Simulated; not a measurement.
**FeCo3: single-point calculation (part 1 of 2)**

System: FeCo3 (4 atoms in the cell).
Method: DFT PBEsol, scalar-relativistic, plane waves, PAW, PAW set soft_1, spin-polarised.

The structure derives from a Materials Project entry. Figures and captions count atoms from 1; the log counts them from 0 in places.

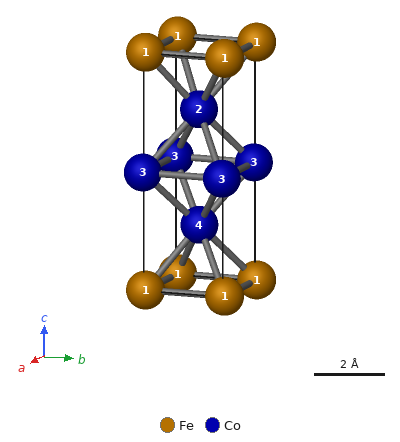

The structure as given in the input (ball-and-stick view of the cell of the calculation, seen slightly off an axis; atoms are numbered from 1 in the order of the input). Near neighbours in the crystal (not all of them lie inside the picture): Fe has 8 Co at 2.45 to 2.61 Å and 4 Fe at 2.46 to 2.54 Å; Co has 8 Co at 2.42 to 2.54 Å and 4 Fe at 2.45 to 2.61 Å; Co has 12 Co at 2.42 to 2.54 Å.

**The input**
```yaml
crystal:
  lattice:
    - [2.5447202832, 0.0, 0.0]
    - [0.0, 2.4586669403, 0.0]
    - [0.0, 0.0, 7.0238441314]
  atoms:
    - { symbol: Fe, position: [-0.0512472828, 0.0, 0.0], spin: 2.66 }
    - { symbol: Co, position: [0.5137849362, 0.5, 0.74338207], spin: 1.81 }
    - { symbol: Co, position: [0.0339213054, 0.0, 0.5], spin: 1.88 }
    - { symbol: Co, position: [0.5008556013, 0.5, 0.25661793], spin: 1.81 }
basis:
  ecutwfc: 520.0
kpoints:
  mp_grid: { grid: [16, 16, 6] }
hamiltonian:
  xc: pbesol
  pseudopotentials: { kind: paw, paw: { folder: soft_1 } }
scf:
  occupations: { method: gaussian, width: 0.15 }
output:
  forces: true
  stress: true
  eigenvalues: true
  populations: true
  write_density: true
  write_potential: true
  elf: true
  volumetric_format: npy
magnetization:
  spin_polarized: true
```

Hardware: 4 threads of Arm Neoverse V2, 24 GiB of memory available, shared host.

Launched with:
```bash
dft run input.yaml --threads 4 --pin off --max-ram 8192MiB --backend cpu --events-out ev --progress --plain --runs-dir out
```

**What the program printed**
```
Warning: [file] the record states the generating functional pbe (its physics header spells it `PBE`), which answers neither for hamiltonian.xc's functional nor for the pbesol family's — results may be inconsistent (PPs are generated against a specific XC)
Warning: [file] the record states the generating functional pbe (its physics header spells it `PBE`), which answers neither for hamiltonian.xc's functional nor for the pbesol family's — results may be inconsistent (PPs are generated against a specific XC)
Engine: dft, aarch64-unknown-linux-gnu
Pseudopotentials: kind: paw
Pseudopotential: Fe, paw, valence charge 16, recommended cutoff 420 eV (normal), [file]
Pseudopotential: Co, paw, valence charge 17, recommended cutoff 420 eV (normal), [file]
Functional definition: PBEsol
  exchange = pbesol_x
  correlation = pbesol_c
Crystal: 4 atoms, lattice volume = 43.946 Å³
Basis set: ecut = 520 eV, 1211 PW (Γ), exchange–correlation on 40×40×108 points (8 copies of the dense FFT grid, shifted against one another)
Bands: 46, of which v1, the nominal top of the filled ones, is band 34 counted from 1 (33 counted from 0)
Symmetry: 2 space group operations
Space group: Pm (ITA 6), of the structure as read, at distance tolerance 3.5e-5 Å
Magnetic group: BNS 6.18 (UNI 25), of the structure as read, at distance tolerance 3.5e-5 Å
k-points: 450 of 1536 (time reversal used)
Non-local potential: Fe, projectors of the file, l = 0: 3, l = 1: 2, l = 2: 3, l = 3: 1
Non-local potential: Co, projectors of the file, l = 0: 3, l = 1: 2, l = 2: 3, l = 3: 1
PAW form: soft (Blöchl's): semilocal exchange-correlation on the pseudo side does not see the compensation charge
PAW frozen core: Fe, regenerated for the run's functional, and the local potential with it (the file was generated under x = pbe(κ = 0.804, μ = 0.2195149727645171), c = pbe(β = 0.06672455060314922))
PAW frozen core: Co, regenerated for the run's functional, and the local potential with it (the file was generated under x = pbe(κ = 0.804, μ = 0.2195149727645171), c = pbe(β = 0.06672455060314922))
PAW one-centre angular grid: Fe, 590 points (default); XC on 64 Gauss nodes
PAW one-centre angular grid: Co, 590 points (default); XC on 64 Gauss nodes
Initial density: superposition of atomic densities (chi_scale 0.1, normalization cell)
Starting moments: Σ|m| = 8.16 μB on 4 of 4 sites
Initial wavefunctions: pseudopotential atomic-orbital guess
Functional: x = pbesol(κ = 0.804, μ = 0.12345679012345678), c = pbesol(β = 0.046)
```

The PBEsol single point behind this (4 atoms in its input) needed 2.6 min of wall time on 4 threads of Arm Neoverse V2. The machine was shared, so the time is rough. The program was a development build.
